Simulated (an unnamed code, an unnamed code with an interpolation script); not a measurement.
## Settings in Wannier-interpolated G0W0: KRb2InF6 (Fm-3m)

How do the Wannier model and the GW settings move the interpolated bands of KRb2InF6 (Fm-3m)?

Main program and level: unnamed code; maximally localised Wannier functions, LDA, plane waves, PAW; PAW set soft_1.

**1. The structure**

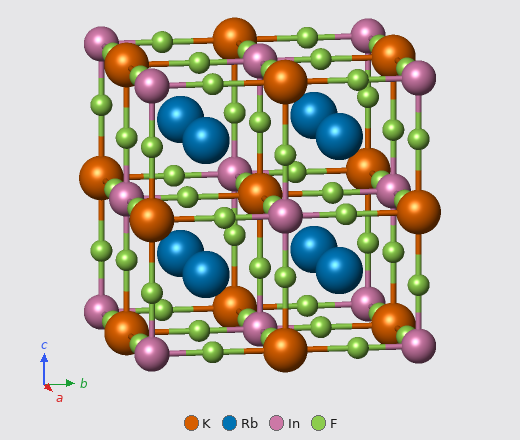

The cell as given, slightly off an axis (potassium orange, rubidium blue, indium pink, fluorine green). This picture shows the conventional cell, with its axes. Some periodic images of atoms are drawn too.

The cell and positions come from the Crystallography Open Database and are kept as given unless a step says otherwise.

**2. Wannier model on 8×8×8**

input.yaml reads:

```yaml
crystal:
  lattice:
    - [0.0, 4.545515, 4.545515]
    - [4.545515, 0.0, 4.545515]
    - [4.545515, 4.545515, 0.0]
  atoms:
    - { symbol: K, position: [0.5, 0.5, 0.5] }
    - { symbol: Rb, position: [0.25, 0.25, 0.25] }
    - { symbol: Rb, position: [0.75, 0.75, 0.75] }
    - { symbol: In, position: [0.0, 0.0, 0.0] }
    - { symbol: F, position: [0.228, 0.228, 0.772] }
    - { symbol: F, position: [0.772, 0.772, 0.228] }
    - { symbol: F, position: [0.772, 0.228, 0.228] }
    - { symbol: F, position: [0.228, 0.772, 0.772] }
    - { symbol: F, position: [0.228, 0.772, 0.228] }
    - { symbol: F, position: [0.772, 0.228, 0.772] }
kpoints:
  mp_grid: { grid: [4, 4, 4] }
hamiltonian:
  xc: lda
  pseudopotentials: { kind: paw, paw: { folder: soft_1 }, xc_functional: pbe }
scf:
  occupations: { method: fixed }
  n_extra_bands: 99
output:
  wannier:
    kmesh: [8, 8, 8]
    projections:
      - { species: F, l: p, shell: 2 }
      - { species: In, l: s, shell: 5 }
      - { species: In, l: p, shell: 5 }
      - { species: Rb, l: s, shell: 5 }
    minimise: true
    write_hr: true
    seedname: w
    conv_tol: 1.0e-06
    max_iter: 20000
    stability_check: false
    disentanglement:
      window: [-1.11, 15.72]
      frozen_window: [-1.11, 9.45]
      conv_tol: 1.0e-08
```

Launch:

```sh
$ dft run input.yaml --threads 2 --pin off --max-ram 92160MiB --backend cuda --events-out ev --progress --plain --runs-dir out --devices 1 --max-vram 13GiB
```

Numbers of over 12 decimals in the logs are rounded to 6 here.

Output:

```text
scf.n_extra_bands = 99 over 41 filled bands (N_el = 82.0): the run solves 140 bands
GPUs: using 1 of 1 available (devices: 1).
Engine: dft, x86_64-unknown-linux-gnu
Pseudopotentials: kind: paw
Pseudopotential: K, paw, valence charge 9, recommended cutoff 420 eV (normal), soft_1/K.paw
Pseudopotential: Rb, paw, valence charge 9, recommended cutoff 420 eV (normal), soft_1/Rb.paw
Pseudopotential: In, paw, valence charge 13, recommended cutoff 420 eV (normal), soft_1/In.paw
Pseudopotential: F, paw, valence charge 7, recommended cutoff 420 eV (normal), soft_1/F.paw
Functional definition: SPW92
  exchange = slater_x
  correlation = pw_c
device memory: the entry about to start is reckoned to put 3.5 GiB on a device that reports 48.5 GiB free (of which the cap on the GPU budget leaves the run 13.0 GiB)
GPU FFT provider: cuFFT
GPU libraries: cuBLAS 13.8.2, cuFFT 12.4.0, cuSOLVER 12.3.4
Crystal: 10 atoms, lattice volume = 187.836 Å³
Basis set: ecut = 420 eV, 3695 PW (Γ)
Bands: 140, of which v1, the nominal top of the filled ones, is band 41 counted from 1 (40 counted from 0)
Symmetry: 48 space group operations
Space group: Fm-3m (ITA 225), of the structure as read, at distance tolerance 5.7e-5 Å
k-points: 8 of 64
Non-local potential: K, projectors of the file, l = 0: 3, l = 1: 2, l = 2: 2
Non-local potential: Rb, projectors of the file, l = 0: 3, l = 1: 2, l = 2: 2
Non-local potential: In, projectors of the file, l = 0: 2, l = 1: 2, l = 2: 2, l = 3: 1
Non-local potential: F, projectors of the file, l = 0: 2, l = 1: 2, l = 2: 1
PAW form: soft (Blöchl's): semilocal exchange-correlation on the pseudo side does not see the compensation charge
PAW frozen core: K, regenerated for the run's functional, and the local potential with it (the file was generated under x = pbe(κ = 0.804, μ = 0.219515), c = pbe(β = 0.066725))
PAW frozen core: Rb, regenerated for the run's functional, and the local potential with it (the file was generated under x = pbe(κ = 0.804, μ = 0.219515), c = pbe(β = 0.066725))
PAW frozen core: In, regenerated for the run's functional, and the local potential with it (the file was generated under x = pbe(κ = 0.804, μ = 0.219515), c = pbe(β = 0.066725))
PAW frozen core: F, regenerated for the run's functional, and the local potential with it (the file was generated under x = pbe(κ = 0.804, μ = 0.219515), c = pbe(β = 0.066725))
PAW one-centre angular grid: K, 110 points (default); XC on 64 Gauss nodes
PAW one-centre angular grid: Rb, 110 points (default); XC on 64 Gauss nodes
PAW one-centre angular grid: In, 590 points (default); XC on 64 Gauss nodes
PAW one-centre angular grid: F, 110 points (default); XC on 64 Gauss nodes
[...]
SCF iter   3: F=—  HF=-18068.261534 eV  |F-HF|=—  |Δ(HF+E_count)|=    2.06e0  Δρ=1.58e-2  dr2=4.98e-1  ethr=3.10e-3  ⟨swp⟩=2.0  Hψ=1637  notcnv=0  defer=748
SCF iter   4: F=—  HF=-18068.122732 eV  |F-HF|=—  |Δ(HF+E_count)|=   1.39e-1  Δρ=4.04e-3  dr2=2.64e-2  ethr=6.08e-4  ⟨swp⟩=2.0  Hψ=1319  notcnv=0  defer=762
SCF iter   5: F=—  HF=-18068.120236 eV  |F-HF|=—  |Δ(HF+E_count)|=   2.50e-3  Δρ=1.25e-3  dr2=2.38e-3  ethr=3.22e-5  ⟨swp⟩=3.5  Hψ=721  notcnv=0  defer=774
SCF iter   6: F=—  HF=-18068.119566 eV  |F-HF|=—  |Δ(HF+E_count)|=   6.71e-4  Δρ=3.33e-4  dr2=1.93e-4  ethr=2.91e-6  ⟨swp⟩=2.0  Hψ=1560  notcnv=0  defer=773
SCF iter   7: F=—  HF=-18068.119645 eV  |F-HF|=—  |Δ(HF+E_count)|=   7.95e-5  Δρ=5.95e-5  dr2=7.62e-6  ethr=2.35e-7  ⟨swp⟩=2.0  Hψ=519  notcnv=0  defer=745
SCF iter   8: F=—  HF=-18068.119868 eV  |F-HF|=—  |Δ(HF+E_count)|=   2.22e-4  Δρ=5.38e-6  dr2=6.20e-8  ethr=1.22e-10  ⟨swp⟩=14.0  Hψ=9987  notcnv=0
SCF iter   9: F=-18068.119868 eV  HF=-18068.119868 eV  |F-HF|=2.69e-9  |Δ(HF+E_count)|=   2.54e-8  Δρ=1.52e-6  dr2=5.49e-9  ethr=7.56e-11  ⟨swp⟩=1.0  Hψ=1798  notcnv=0
SCF 1 converged in 9 iterations: F = -18068.119868 eV  dr2 = 5.49e-9
[...]
device memory: the entry about to start is reckoned to put 4.1 GiB (of the 4.2 GiB reckoned in all, the device holds 0.1 GiB already) on a device that reports 55.1 GiB free (of which the cap on the GPU budget leaves the run 12.9 GiB)
NSCF: frozen V_eff on 8 k-points
[...]
device memory: the entry about to start is reckoned to put 3.0 GiB on a device that reports 55.2 GiB free (of which the cap on the GPU budget leaves the run 13.0 GiB)
NSCF: frozen V_eff on 32 k-points
the Wannier pass solved 32 of the 512 points of its mesh, and has the states at the others by symmetry: states obtained by the crystal's operations at points that were solved too leave a residual of 3.99e-13 eV (read by the count's bands and the next), within 5.56e-6 eV
SCF converged after 9 iterations
Free energy (F): -18068.119868 eV
Harris-Foulkes:  -18068.119868 eV  (|F-HF|=2.69e-9)
Internal energy: -18068.119868 eV  (E = F + TS)
E sigma→0 (E₀):  -18068.119868 eV
Fermi energy:    1.209837 eV
--- Per-component energies (eV) ---
  E_band       = -539.817426
  E_kinetic    = 2016.975687
  E_local      = -7076.267808  (includes V_loc(G=0)·N_el)
  E_nonlocal   = 1267.608504
  E_hartree    = 2596.261243
  E_xc         = -970.730050
  E_vxc        = -1095.774671  (∫ρ·V_xc dr)
  E_paw        = -11023.948310  (= ΣΔE_a)
  E_vpaw       = -844.881674  (= ΣTr[D̂ρ^β])
  E_aug_tail   = 0.004499  (compensation charges beyond the density's cutoff)
  E_ewald      = -4879.787696
  E_core_change = 1.764063  (= ΣΔE_core)
  E_smearing   = -0.000000  (= −TS)
  E_closure    = 0.000000  (closes the sum)
  Σ components = -18068.119868   (vs F -18068.119868, Δ=0.00e0)
--- Band table (eV; the first three rows and the last of 8) ---
  k-point 0: bands = [... 37 lower, 0.9073, 1.0929, 1.0929, 1.0929, 6.4496, 10.0176, 10.0176, 10.2629, ... 95 higher]
  k-point 1: bands = [... 37 lower, 1.0199, 1.0504, 1.0926, 1.0926, 7.0204, 9.7182, 10.3142, 10.3142, ... 95 higher]
  k-point 2: bands = [... 37 lower, 0.9480, 0.9943, 1.2098, 1.2098, 7.8587, 9.1050, 10.8037, 10.8037, ... 95 higher]
  k-point 7: bands = [... 37 lower, 0.7986, 0.9802, 0.9802, 1.1076, 8.0534, 9.7142, 9.7142, 10.5092, ... 95 higher]
```

Elapsed: 25 s, on 1 × NVIDIA H100 80GB HBM3 (shared by 6 runs) with 2 threads of AMD EPYC 7R13 (Zen 3), shared host; peak memory 2.3 GiB.

The run ended with an error after its SCF cycle had converged; no result of it is taken.

**3. Wannier model on 8×8×8**

Localised functions give a small Hamiltonian that interpolates between mesh points at no cost.

Edit input.yaml of step 2 so:

```diff
@@ -31,2 +31,3 @@
       - { species: In, l: p, shell: 5 }
+      - { species: K, l: s, shell: 4 }
       - { species: Rb, l: s, shell: 5 }
@@ -39,4 +40,4 @@
     disentanglement:
-      window: [-1.11, 15.72]
-      frozen_window: [-1.11, 9.45]
+      window: [-1.11, 31.95]
+      frozen_window: [-1.11, 9.95]
       conv_tol: 1.0e-08
```

Output:

```text
[...]
GPUs: using 1 of 1 available (devices: 1).
[...]
GPU FFT provider: cuFFT
GPU libraries: cuBLAS 13.8.2, cuFFT 12.4.0, cuSOLVER 12.3.4
Crystal: 10 atoms, lattice volume = 187.836 Å³
Basis set: ecut = 420 eV, 3695 PW (Γ)
Bands: 140, of which v1, the nominal top of the filled ones, is band 41 counted from 1 (40 counted from 0)
Symmetry: 48 space group operations
[...]
k-points: 8 of 64
[...]
GPU buffer pool allocated for 91125 grid points (all kernels)
[...]
SCF iter   1: F=—  HF=-18079.782846 eV  |F-HF|=—  |Δ(HF+E_count)|=         —  Δρ=1.55e-1  dr2=3.91e1  ethr=3.10e-3  ⟨swp⟩=4.4  Hψ=4073  notcnv=0  defer=740
[...]
SCF iter   9: F=-18068.119868 eV  HF=-18068.119868 eV  |F-HF|=2.69e-9  |Δ(HF+E_count)|=   2.54e-8  Δρ=1.52e-6  dr2=5.49e-9  ethr=7.56e-11  ⟨swp⟩=1.0  Hψ=1798  notcnv=0
SCF 1 converged in 9 iterations: F = -18068.119868 eV  dr2 = 5.49e-9
[...]
NSCF: frozen V_eff on 8 k-points
[...]
SCF converged after 9 iterations
Free energy (F): -18068.119868 eV
[...]
Internal energy: -18068.119868 eV  (E = F + TS)
E sigma→0 (E₀):  -18068.119868 eV
Fermi energy:    1.209837 eV
[...]
--- Band table (eV; the first three rows and the last of 8) ---
  k-point 0: bands = [... 37 lower, 0.9073, 1.0929, 1.0929, 1.0929, 6.4496, 10.0176, 10.0176, 10.2629, ... 95 higher]
  k-point 1: bands = [... 37 lower, 1.0199, 1.0504, 1.0926, 1.0926, 7.0204, 9.7182, 10.3142, 10.3142, ... 95 higher]
  k-point 2: bands = [... 37 lower, 0.9480, 0.9943, 1.2098, 1.2098, 7.8587, 9.1050, 10.8037, 10.8037, ... 95 higher]
  k-point 7: bands = [... 37 lower, 0.7986, 0.9802, 0.9802, 1.1076, 8.0534, 9.7142, 9.7142, 10.5092, ... 95 higher]
Wannier search: line search 1 of at most 20000: gauge-dependent spread (as the search counts it) 13.6617947 Å², largest recent change 4.1e0 Å² against conv_tol 1.0e-6 Å², 0 stops escaped
[...]
```

Run time: 63 s. Hardware: 1 × NVIDIA H100 80GB HBM3 (shared by 6 runs) with 2 threads; peak memory 2.9 GiB.

Numbers from this step:

```
gauge-invariant spread     : 44.11 Å²
diagonal spread            : 0.02823 Å²
off-diagonal spread        : 4.874 Å²
total spread               : 49.01 Å²
least projectability       : 3.81e-5
localisation steps         : 141
disentanglement steps      : 417
r.m.s. interpolation error : 0.003585 eV
r.m.s. error near the gap  : 0.003622 eV
```

Near the gap the model misses directly solved bands by 3.6 meV r.m.s. and by 68 meV at most in the window tested. This tests the starting bands, not the corrections carried with them.

Frozen up to 8.74 eV; above it the model need not follow the bands. The electronic bands at the labelled points (eV, zero at the valence-band top):

```
    point  band 38  band 39  band 40  band 41  band 42  band 43  band 44  band 45
        Γ    -0.30    -0.12    -0.12    -0.12     5.24     9.17    10.78    10.78
        X    -0.40    -0.40    -0.30    -0.13     6.75     7.96    10.04    11.65
        U    -0.34    -0.33    -0.18    -0.13     6.81     8.25     8.70    11.56
jump to K    -0.34    -0.33    -0.18    -0.13     6.81     8.25     8.70    11.56
        Γ    -0.30    -0.12    -0.12    -0.12     5.24     9.17    10.78    10.78
        L    -0.26    -0.22     0.00     0.00     6.65     7.90    10.15    11.32
        W    -0.41    -0.23    -0.23    -0.10     6.84     8.50     8.50    10.91
        X    -0.40    -0.40    -0.30    -0.13     6.75     7.96    10.04    11.65
```

The same for Kohn-Sham, solved directly:

```
point  band 38  band 39  band 40  band 41  band 42  band 43  band 44  band 45
    Γ    -0.30    -0.12    -0.12    -0.12     5.24     8.81     8.81     9.05
    X    -0.40    -0.40    -0.30    -0.13     6.75     7.96     9.16     9.37
    U    -0.34    -0.33    -0.18    -0.13     6.81     8.25     8.70     9.43
    K    -0.34    -0.33    -0.18    -0.13     6.81     8.25     8.70     9.43
    Γ    -0.30    -0.12    -0.12    -0.12     5.24     8.81     8.81     9.05
    L    -0.26    -0.22     0.00     0.00     6.65     7.90     9.59     9.59
    W    -0.41    -0.23    -0.23    -0.10     6.84     8.50     8.50     9.30
    X    -0.40    -0.40    -0.30    -0.13     6.75     7.96     9.16     9.37
```

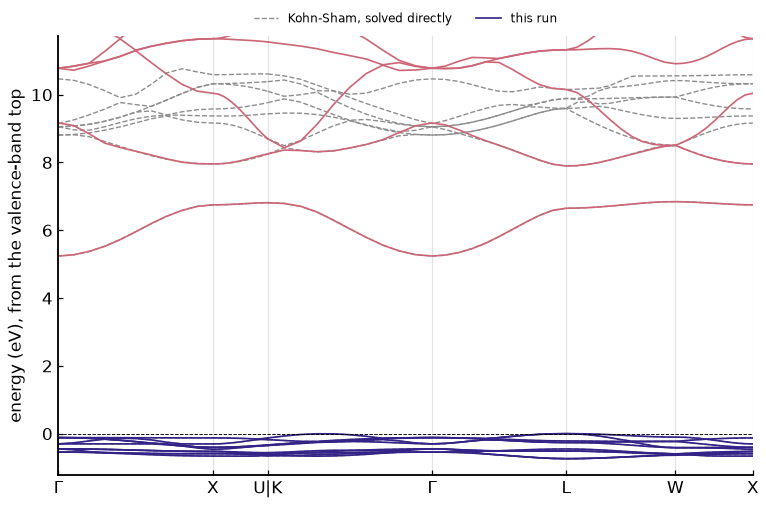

Electronic bands along the path; lines of filled and empty bands in two colours; dashed: Kohn-Sham, solved directly.

**4. Wannier model on 4×4×4**

Edit input.yaml of step 3 so:

```diff
@@ -26,3 +26,3 @@
   wannier:
-    kmesh: [8, 8, 8]
+    kmesh: [4, 4, 4]
     projections:
```

Output:

```text
[...]
GPUs: using 1 of 1 available (devices: 1).
[...]
GPU FFT provider: cuFFT
GPU libraries: cuBLAS 13.8.2, cuFFT 12.4.0, cuSOLVER 12.3.4
Crystal: 10 atoms, lattice volume = 187.836 Å³
Basis set: ecut = 420 eV, 3695 PW (Γ)
Bands: 140, of which v1, the nominal top of the filled ones, is band 41 counted from 1 (40 counted from 0)
Symmetry: 48 space group operations
[...]
k-points: 8 of 64
[...]
GPU buffer pool allocated for 91125 grid points (all kernels)
[...]
SCF iter   1: F=—  HF=-18079.782846 eV  |F-HF|=—  |Δ(HF+E_count)|=         —  Δρ=1.55e-1  dr2=3.91e1  ethr=3.10e-3  ⟨swp⟩=4.4  Hψ=4073  notcnv=0  defer=740
[...]
SCF iter   9: F=-18068.119868 eV  HF=-18068.119868 eV  |F-HF|=2.69e-9  |Δ(HF+E_count)|=   2.54e-8  Δρ=1.52e-6  dr2=5.49e-9  ethr=7.56e-11  ⟨swp⟩=1.0  Hψ=1798  notcnv=0
SCF 1 converged in 9 iterations: F = -18068.119868 eV  dr2 = 5.49e-9
[...]
SCF converged after 9 iterations
Free energy (F): -18068.119868 eV
[...]
Internal energy: -18068.119868 eV  (E = F + TS)
E sigma→0 (E₀):  -18068.119868 eV
Fermi energy:    1.209837 eV
[...]
--- Band table (eV; the first three rows and the last of 8) ---
  k-point 0: bands = [... 37 lower, 0.9073, 1.0929, 1.0929, 1.0929, 6.4496, 10.0176, 10.0176, 10.2629, ... 95 higher]
  k-point 1: bands = [... 37 lower, 1.0199, 1.0504, 1.0926, 1.0926, 7.0204, 9.7182, 10.3142, 10.3142, ... 95 higher]
  k-point 2: bands = [... 37 lower, 0.9480, 0.9943, 1.2098, 1.2098, 7.8587, 9.1050, 10.8037, 10.8037, ... 95 higher]
  k-point 7: bands = [... 37 lower, 0.7986, 0.9802, 0.9802, 1.1076, 8.0534, 9.7142, 9.7142, 10.5092, ... 95 higher]
[...]
```

The job ended after 19 s (1 × NVIDIA H100 80GB HBM3 (shared by 6 runs) with 2 threads; peak memory 1.2 GiB; 17 s of CPU time).

This step gave:

```yaml
gauge_invariant_spread: 39.67 Å²
diagonal_spread: 0.03841 Å²
off_diagonal_spread: 4.226 Å²
total_spread: 43.93 Å²
least_projectability: 3.55e-5
localisation_steps: 52
disentanglement_steps: 211
r_m_s_interpolation_error: 0.01535 eV
r_m_s_error_near_the_gap: 0.01552 eV
```

Near the gap the model misses directly solved bands by 15.5 meV r.m.s. and by 267 meV at most in the window tested. This tests the starting bands, not the corrections carried with them.

Frozen up to 8.74 eV; above it the model need not follow the bands. The electronic bands at the labelled points (eV, zero at the valence-band top; v1 is the highest filled band, c1 the lowest empty one):

```
    point     v4     v3     v2     v1    c1    c2     c3     c4
        Γ  -0.30  -0.12  -0.12  -0.12  5.24  9.18  11.56  11.56
        X  -0.40  -0.40  -0.30  -0.13  6.75  7.96  10.96  12.12
        U  -0.34  -0.33  -0.18  -0.13  6.81  8.31   9.17  12.04
jump to K  -0.34  -0.33  -0.18  -0.13  6.81  8.31   9.17  12.04
        Γ  -0.30  -0.12  -0.12  -0.12  5.24  9.18  11.56  11.56
        L  -0.26  -0.22   0.00   0.00  6.65  7.90  10.51  11.91
        W  -0.41  -0.23  -0.23  -0.10  6.84  8.50   8.50  11.55
        X  -0.40  -0.40  -0.30  -0.13  6.75  7.96  10.96  12.12
```

The same for Kohn-Sham, solved directly:

```
point     v4     v3     v2     v1    c1    c2    c3    c4
    Γ  -0.30  -0.12  -0.12  -0.12  5.24  8.81  8.81  9.05
    X  -0.40  -0.40  -0.30  -0.13  6.75  7.96  9.16  9.37
    U  -0.34  -0.33  -0.18  -0.13  6.81  8.25  8.70  9.43
    K  -0.34  -0.33  -0.18  -0.13  6.81  8.25  8.70  9.43
    Γ  -0.30  -0.12  -0.12  -0.12  5.24  8.81  8.81  9.05
    L  -0.26  -0.22   0.00   0.00  6.65  7.90  9.59  9.59
    W  -0.41  -0.23  -0.23  -0.10  6.84  8.50  8.50  9.30
    X  -0.40  -0.40  -0.30  -0.13  6.75  7.96  9.16  9.37
```

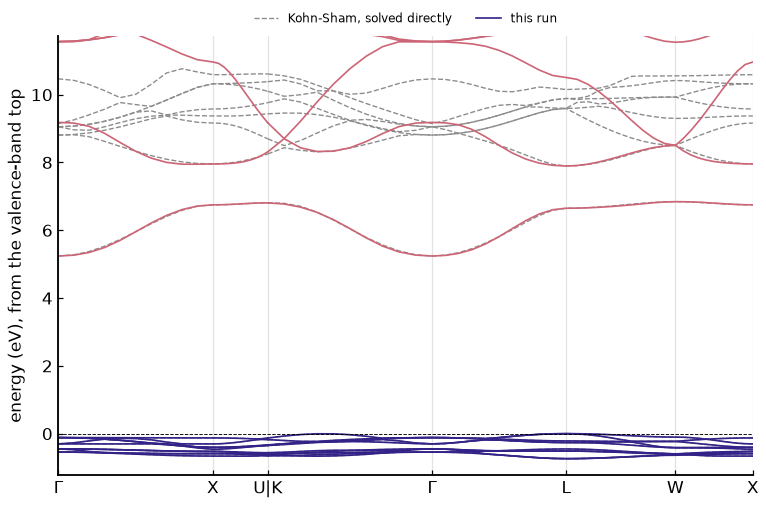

Electronic bands along the path; lines of filled and empty bands in two colours; dashed: Kohn-Sham, solved directly.

(Continued in part 2 of 2.)

[Paths, hosts, dates, memory and timing lines, banners, echoed tables and standing remarks are left out of the program output.]

[Logs are printed without paths, hosts, clocks, repeated set-up lines and the standing remarks that a program may print on its own settings, such as how far it seeks lower states.]

[Runs of the session that timed out or met a known fault of the program may be left out.]

[Hosts, paths, dates, database ids (printed as entryN), source tags and the programs' standing remarks are cut or masked in the printed files.]
